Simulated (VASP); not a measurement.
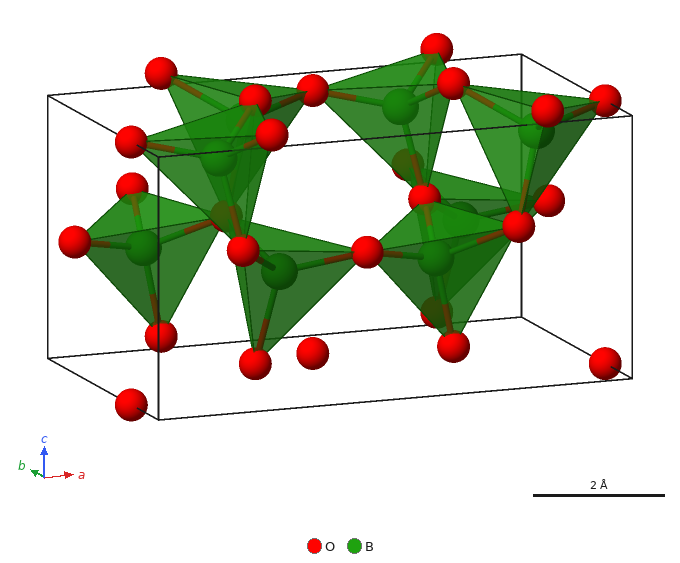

Figure 1. The structure as given in the input (polyhedral view of the cell 2 times as large as that of the calculation, set on its symmetry axes, seen slightly off an axis; polyhedra are completed across the faces of the cell). An atom can appear more than once, as a periodic image.

## Dielectric calculation, with input and output: B2O3 (part 1 of 2)

The run: dielectric calculation of B2O3 (Cmc2₁, 10 atoms in the cell). Method and program: Kohn-Sham DFT of a periodic cell, PBEsol, VASP PAW PBE potentials, recommended, no spin polarisation (VASP 6.6.1).

The structure derives from a Materials Project entry. It belongs to a series of runs on one base structure; here: grid = ENCUT=250 k=4x4x4 EDIFF=1e-08 PREC=Accurate LREAL=False SIGMA=0.01.

OSZICAR:
```
N       E                     dE             d eps       ncg     rms          rms(c)
DAV:   1     0.154209742311E+03    0.15421E+03   -0.18254E+04  1292   0.881E+02
DAV:   2    -0.801309624778E+02   -0.23434E+03   -0.22821E+03  1576   0.260E+02
DAV:   3    -0.876573177330E+02   -0.75264E+01   -0.75057E+01  1512   0.514E+01
DAV:   4    -0.877241676427E+02   -0.66850E-01   -0.66745E-01  1512   0.500E+00
DAV:   5    -0.877252855842E+02   -0.11179E-02   -0.11175E-02  1506   0.613E-01    0.145E+01
DAV:   6    -0.856962653409E+02    0.20290E+01   -0.39712E+00  1500   0.129E+01    0.823E+00
DAV:   7    -0.854528281838E+02    0.24344E+00   -0.76267E-01  1500   0.521E+00    0.335E+00
DAV:   8    -0.854337320026E+02    0.19096E-01   -0.16153E-01  1506   0.261E+00    0.424E-01
DAV:   9    -0.854294423910E+02    0.42896E-02   -0.19085E-02  1500   0.981E-01    0.129E-01
DAV:  10    -0.854298659862E+02   -0.42360E-03   -0.53794E-03  1528   0.482E-01    0.794E-02
[... 88 further cycles ...]
RMM:   2    -0.423482414957E+00    0.14650E-02   -0.10490E-02  2060   0.415E-01    0.108E+00
RMM:   3    -0.415252674425E+00    0.82297E-02   -0.14047E-02  2207   0.597E-01    0.620E-01
RMM:   4    -0.428422907819E+00   -0.13170E-01   -0.69041E-03  2211   0.458E-01    0.153E-01
RMM:   5    -0.435496239394E+00   -0.70733E-02   -0.35372E-04  2236   0.105E-01    0.376E-02
RMM:   6    -0.436627062150E+00   -0.11308E-02   -0.68413E-05  2108   0.475E-02    0.569E-03
RMM:   7    -0.436684531228E+00   -0.57469E-04   -0.34538E-06  2176   0.943E-03    0.257E-03
RMM:   8    -0.436755352210E+00   -0.70821E-04   -0.88572E-07  2069   0.436E-03    0.472E-04
RMM:   9    -0.436758083113E+00   -0.27309E-05   -0.33977E-07  2212   0.964E-04    0.105E-04
RMM:  10    -0.436758841940E+00   -0.75883E-06   -0.32160E-07  2200   0.497E-04    0.760E-05
RMM:  11    -0.436758397625E+00    0.44432E-06   -0.32191E-07  1898   0.380E-04    0.863E-06
```

Parts of OUTCAR:
```
PREC = Accurate
   ENCUT = 250
   EDIFF = 1E-8
   ISMEAR = 0
   LREAL = F
   LASPH = T
   NELM = 100
   ISIF = 2
   GGA = PS
   LEPSILON = T

 Found     21 irreducible k-points:

 Following reciprocal coordinates:
            Coordinates               Weight
  0.000000  0.000000  0.000000      1.000000
  0.250000 -0.000000  0.000000      4.000000
  0.500000 -0.000000  0.000000      2.000000
  0.250000  0.250000  0.000000      2.000000
  0.500000  0.250000  0.000000      4.000000
 -0.250000  0.250000  0.000000      2.000000
   k-points           NKPTS =     21   k-points in BZ     NKDIM =     21   number of bands    NBANDS=     30
   number of dos      NEDOS =    301   number of ions     NIONS =     10
   total plane-waves  NPLWV =  13824
   dimension x,y,z NGX =    24 NGY =   24 NGZ =   24
   dimension x,y,z NGXF=    48 NGYF=   48 NGZF=   48
   ions per type =               6   4
   NGX,Y,Z   is equivalent  to a cutoff of   8.79,  8.79,  9.65 a.u.
   NGXF,Y,Z  is equivalent  to a cutoff of  17.58, 17.58, 19.31 a.u.
 SYSTEM =  unknown system
   PREC   = accura    normal or accurate (medium, high low for compatibility)
   ISTART =      0    job   : 0-new  1-cont  2-samecut
   ICHARG =      2    charge: 1-file 2-atom 10-const
   ISPIN  =      1    spin polarized calculation?
   LNONCOLLINEAR =      F non collinear calculations
   LSORBIT =      F    spin-orbit coupling
   LASPH  =      T    aspherical Exc in radial PAW
   ENCUT  =  250.0 eV  18.37 Ry    4.29 a.u.   5.85  5.85  5.33*2*pi/ulx,y,z
   NELM   =    100;   NELMIN=  2; NELMDL= -5     # of ELM steps
   EDIFF  = 0.1E-07   stopping-criterion for ELM
   LREAL  =      F    real-space projection
   EDIFFG = 0.1E-06   stopping-criterion for IOM
   NSW    =      0    number of steps for IOM
   IBRION =     -1    ionic relax: 0-MD 1-quasi-New 2-CG
   NFREE  =      0    steps in history (QN), initial steepest desc. (CG)
   ISIF   =      2    stress and relaxation
   ISYM   =      2    0-nonsym 1-usesym 2-fastsym
   POTIM  = 0.5000    time-step for ionic-motion
   TEBEG  =    0.0;   TEEND  =   0.0 temperature during run
   PSTRESS=    0.0 pullay stress
   NELECT =      48.0000    total number of electrons
   NUPDOWN=      -1.0000    fix difference up-down
   EMIN   =  10.00;   EMAX   =-10.00  energy-range for DOS
   EFERMI =   0.00;   METHOD = LEGACY
   ISMEAR =     0;   SIGMA  =   0.01  broadening in eV -4-tet -1-fermi 0-gaus
   EFERMI_NEDOS =   21; number of points for ismear=-14 and -15
   IALGO  =     38    algorithm
   IMIX   =      4    mixing-type and parameters
     AMIX     =   0.40;   BMIX     =  1.00
     AMIX_MAG =   1.60;   BMIX_MAG =  1.00
  volume/ion in A,a.u.               =       7.46        50.35
  Fermi-wavevector in a.u.,A,eV,Ry     =   1.413223  2.670604 27.173541  1.997199
  Thomas-Fermi vector in A             =   2.534891
   LORBIT       =      0    0 simple, 1 ext, 2 COOP (PROOUT), +10 PAW based schemes
   GGA     = PS    functional components
   LHFCALC =     F    Hartree Fock is set to
   AEXX    =    0.0000 exact exchange contribution
   IVDW    =     0    specifies the selected vdW correction
   LEPSILON=     T    determine dielectric tensor
   LRPA    =     F    only Hartree local field effects (RPA)
 non-spin polarized calculation
 Gauss-broadening in eV      SIGMA  =   0.01
  energy-cutoff  :      250.00
  volume of cell :       74.62
 maximum number of plane-waves:       686
   NGX = 11   NGY = 11   NGZ = 11

--------------------------------------- Ionic step        1  -------------------------------------------

 number of electron      48.0000009 magnetization

 E-fermi :   2.7596     XC(G=0): -11.3804     alpha+bet :-11.9714

 val. band max:        2.7016296127   @ k =   0.2500  -0.0000   0.5000
 cond. band min:      11.0239047170   @ k =   0.0000   0.0000   0.0000
 fundamental gap:      8.3222751043
 Fermi energy:         2.7595667724

 k-point     1 :       0.0000    0.0000    0.0000
  band No.  band energies     occupation
      1     -19.6492      2.00000
      2     -16.7881      2.00000
      3     -16.6878      2.00000
      4     -16.4734      2.00000
      5     -15.5607      2.00000
      6     -15.4484      2.00000
      7      -7.4357      2.00000
      8      -7.0522      2.00000
      9      -6.8551      2.00000
     10      -5.3357      2.00000
     11      -4.7920      2.00000
     12      -4.1727      2.00000
     13      -3.1008      2.00000
     14      -3.0348      2.00000
     15      -2.1512      2.00000
     16      -1.3738      2.00000
     17       0.8319      2.00000
     18       0.9497      2.00000
     19       1.2545      2.00000
     20       1.3729      2.00000
     21       1.4084      2.00000
     22       2.1724      2.00000
     23       2.4629      2.00000
     24       2.5496      2.00000
     25      11.0239      0.00000
     26      11.9503      0.00000
     27      12.4544      0.00000
     28      13.1468      0.00000
     29      13.4344      0.00000
     30      14.8020      0.00000

 k-point     2 :       0.2500   -0.0000    0.0000
  band No.  band energies     occupation
      1     -19.3793      2.00000
      2     -17.5372      2.00000
      3     -16.6260      2.00000
      4     -16.1439      2.00000
      5     -15.6420      2.00000
      6     -15.5265      2.00000
      7      -7.2679      2.00000
      8      -7.0085      2.00000
      9      -6.0149      2.00000
     10      -5.4040      2.00000
     11      -4.7926      2.00000
     12      -4.4947      2.00000
     13      -3.1130      2.00000
     14      -2.3692      2.00000
     15      -2.2859      2.00000
     16      -1.6731      2.00000
     17       0.3773      2.00000
     18       0.6902      2.00000
     19       0.7912      2.00000
     20       1.1075      2.00000
     21       1.2951      2.00000
     22       2.1029      2.00000
     23       2.1884      2.00000
     24       2.5105      2.00000
     25      11.7786      0.00000
     26      12.1307      0.00000
     27      12.4228      0.00000
     28      13.2993      0.00000
     29      13.8719      0.00000
     30      14.6794      0.00000

 k-point     3 :       0.5000   -0.0000    0.0000
  band No.  band energies     occupation
      1     -18.7348      2.00000
      2     -18.4612      2.00000
      3     -16.2960      2.00000
      4     -16.2062      2.00000
      5     -15.7324      2.00000
      6     -15.6294      2.00000
      7      -6.7116      2.00000
      8      -6.6642      2.00000
      9      -6.0966      2.00000
     10      -5.7064      2.00000
     11      -4.5600      2.00000
     12      -3.8269      2.00000
     13      -3.0548      2.00000
     14      -2.8993      2.00000
     15      -1.9337      2.00000
     16      -1.6384      2.00000
     17      -0.1156      2.00000
     18       0.0153      2.00000
     19       0.3655      2.00000
     20       1.0254      2.00000
     21       1.3511      2.00000
     22       1.9154      2.00000
     23       2.3206      2.00000
     24       2.5580      2.00000
     25      12.3802      0.00000
     26      12.4615      0.00000
     27      12.5047      0.00000
     28      13.2042      0.00000
     29      14.7412      0.00000
     30      14.9545      0.00000

 k-point     4 :       0.2500    0.2500    0.0000
  band No.  band energies     occupation
      1     -19.4653      2.00000
      2     -16.8810      2.00000
      3     -16.7410      2.00000
      4     -16.5658      2.00000
      5     -15.6807      2.00000
      6     -15.5018      2.00000
      7      -7.5644      2.00000
      8      -6.3709      2.00000
      9      -6.3671      2.00000
     10      -5.2725      2.00000
     11      -4.4375      2.00000
     12      -4.2905      2.00000
     13      -3.7235      2.00000
     14      -3.2114      2.00000
     15      -1.5701      2.00000
     16      -0.9440      2.00000
     17       0.1213      2.00000
     18       0.1520      2.00000
     19       1.1304      2.00000
     20       1.4654      2.00000
     21       1.8485      2.00000
     22       2.1392      2.00000
     23       2.3044      2.00000
     24       2.3712      2.00000
     25      11.6617      0.00000
     26      11.7096      0.00000
     27      12.1927      0.00000
     28      13.3718      0.00000
     29      13.9458      0.00000
     30      13.9486      0.00000

 k-point     5 :       0.5000    0.2500    0.0000
  band No.  band energies     occupation
      1     -19.1089      2.00000
      2     -17.8323      2.00000
      3     -16.4852      2.00000
      4     -16.2970      2.00000
      5     -15.9252      2.00000
      6     -15.4996      2.00000
      7      -7.3674      2.00000
      8      -6.1946      2.00000
      9      -5.6128      2.00000
     10      -5.4273      2.00000
     11      -4.8440      2.00000
     12      -4.4797      2.00000
     13      -3.3093      2.00000
     14      -2.8898      2.00000
     15      -1.7586      2.00000
     16      -1.0389      2.00000
     17      -0.8449      2.00000
     18      -0.2200      2.00000
     19       0.8115      2.00000
     20       1.2381      2.00000
     21       1.6185      2.00000
     22       1.9022      2.00000
     23       2.0381      2.00000
     24       2.2143      2.00000
     25      11.6375      0.00000
     26      12.1266      0.00000
     27      12.9621      0.00000
     28      13.3667      0.00000
     29      13.8182      0.00000
     30      14.5018      0.00000
```

Cost: the VASP run behind this (10 atoms in its input) needed 3.4 min of wall time on one MPI rank of Intel Xeon Platinum 8375C (Ice Lake). The command was `mpirun -np 1 vasp_std > vasp.out`. The host was shared with other jobs, which can slow a run.
